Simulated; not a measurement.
Single-point calculation of C2H4Cl2Si (charge +1)

- system: C2H4Cl2Si, charge +1, multiplicity 2
- method: UKS wB97M-V/aug-cc-pVTZ

Some settings of this run were made unusual or wrong on purpose. The geometry comes from this level: PBE0-D4/def2-TZVP. Figures and captions count atoms from 1; the log counts them from 0 in places.

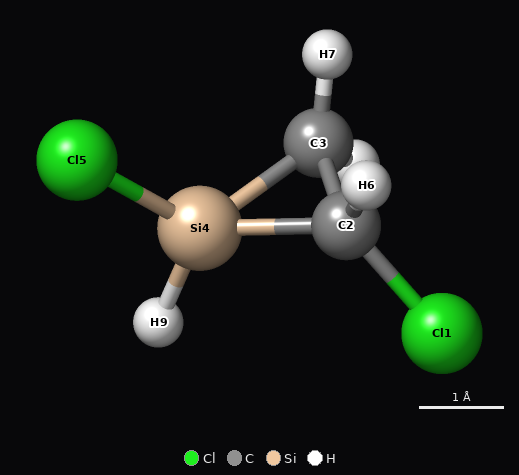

*The input geometry (ball-and-stick view, seen at a tilt; atoms are numbered from 1 in the order of the input).*

Input file
```yaml
crystal:
  periodic: [false, false, false]
  atoms:
    - {symbol: Cl, position_ang: [-1.044019, -1.744467, 1.320906]}
    - {symbol: C, position_ang: [-0.269916, -0.234178, 0.857391]}
    - {symbol: C, position_ang: [0.944296, -0.329757, -0.102104]}
    - {symbol: Si, position_ang: [-0.516571, 0.539571, -0.792778]}
    - {symbol: Cl, position_ang: [-0.533663, 2.570023, -0.961350]}
    - {symbol: H, position_ang: [-0.111508, 0.396473, 1.725711]}
    - {symbol: H, position_ang: [1.840757, 0.187768, 0.224652]}
    - {symbol: H, position_ang: [1.148320, -1.325155, -0.487068]}
    - {symbol: H, position_ang: [-1.369296, -0.106479, -1.802661]}
basis:
  gaussian: {orbitals: aug-cc-pVTZ, final_grid: {core_spheres: 1, valence_spheres: 1, degree: 5}}
total_charge: 1
magnetization: {spin_polarized: true, initial_magnetization: 1}
hamiltonian: {xc: {name: wB97M-V}}
output: {forces: true}
```

Launched with:
```bash
dft run in.yaml --threads 4 --pin off --events-out ev --progress --plain --max-ram 10444MiB
```

Output
```
Functional definition: wB97M-V
  name "wB97M-V"
  cite "Mardirossian & Head-Gordon, J. Chem. Phys. 144, 214110 (2016) doi:10.1063/1.4952647"
  cite "Becke, J. Chem. Phys. 107, 8554 (1997) doi:10.1063/1.475007"
  cite "Vydrov & Van Voorhis, J. Chem. Phys. 133, 244103 (2010) doi:10.1063/1.3521275"
  # Of w^i u^j: cxij and so on, Table III.
  parameter omega = 0.3/bohr
  parameter cx = 0.15
  parameter cx01 = 1.007
  parameter cx10 = 0.259
  parameter css00 = 0.443
  parameter css04 = -1.437
  parameter css10 = -4.535
  parameter css20 = -3.390
  parameter css43 = 4.278
  parameter cos00 = 1.000
  parameter cos10 = 1.358
  parameter cos20 = 2.924
  parameter cos21 = -8.812
  parameter cos60 = -1.390
  parameter cos61 = 9.142
  parameter b = 6.0
  parameter c = 0.01
  gx(w, u) = 1 - cx + cx01*u + cx10*w
  gss(w, u) = css00 + css04*u^4 + css10*w + css20*w^2 + css43*w^4*u^3
  gos(w, u) = cos00 + cos10*w + (cos20 + cos21*u)*w^2 + (cos60 + cos61*u)*w^6
  exchange = spin_sum(e_x_unif_sr(omega)*gx(b97_w, b97_u_x)) + cx*exact_x_sr(omega) + exact_x_lr(omega)
  correlation = spin_sum(e_c_pw_mod_same_spin*gss(b97_w, b97_u_same))
      + integral(e_c_pw_mod_opposite_spin*gos(b97_w_opposite, b97_u_opposite)) + vv10(b, c)
1693 factors; their error is unknown
525 factors; integrals over basis functions are off by at most 2.3e-5 eV
mean field evaluation 1: about -35044.9641 eV, gradient 4.1e1 eV
mean field evaluation 2: about -35045.5555 eV, gradient 3.8e1 eV
mean field evaluation 4: about -35052.5295 eV, gradient 2.2e0 eV
mean field evaluation 8: about -35034.7594 eV, gradient 6.4e1 eV
mean field evaluation 16: about -35040.9075 eV, gradient 2.4e-2 eV
mean field evaluation 32: about -35040.3520 eV, gradient 4.6e0 eV
mean field -35040.90754194 eV, -1287.7296005862 hartree, gradient 3.5e-5 eV, S^2 0.753243; 2 other end points of the search recorded, 0 dependent functions left out
the calculation of the forces begins
reference -35040.90790363 eV, -1287.7296138778 hartree; 32, 31 occupied and 302, 303 virtual orbitals, 1693 factors
Total energy: -35040.90790363 eV, -1287.7296138778 hartree
Atom 0 at    -1.044019    -1.744467     1.320906 Å, force     2.371031     5.758504    -2.013243 eV/Å
Atom 1 at    -0.269916    -0.234178     0.857391 Å, force     6.234759    -3.691037    -3.945002 eV/Å
Atom 2 at     0.944296    -0.329757    -0.102104 Å, force    -8.056153     1.435014     4.505813 eV/Å
Atom 3 at    -0.516571     0.539571    -0.792778 Å, force     3.496810     0.448344     3.007869 eV/Å
Atom 4 at    -0.533663     2.570023    -0.961350 Å, force     0.242771    -4.884751     0.941633 eV/Å
Atom 5 at    -0.111508     0.396473     1.725711 Å, force    -1.220535    -0.916081    -2.469552 eV/Å
Atom 6 at     1.840757     0.187768     0.224652 Å, force    -3.035948    -0.719857    -1.300045 eV/Å
Atom 7 at     1.148320    -1.325155    -0.487068 Å, force    -0.705690     2.147995     0.449534 eV/Å
Atom 8 at    -1.369296    -0.106479    -1.802661 Å, force     0.672955     0.421870     0.822992 eV/Å
Dipole moment:     0.352171    -0.194755    -0.107925 e Å
```

Outcome

| quantity | value |
| --- | --- |
| outcome | converged |
| total energy | −35040.9079 eV |
| ⟨S²⟩ | 0.753 |
| SCF solution under orbital rotations | stable |
| largest force (length of the vector) | 9.341 eV/Å |
| hardware | 4 threads of Arm Neoverse V2, 23 GiB of memory available, shared host |
| wall time | 67 s (CPU time 4.3 min) |
| peak memory | 2.7 GiB |

The input was spoiled on purpose: grid. The program still converged, but the numbers can't be taken as results for the intended system.
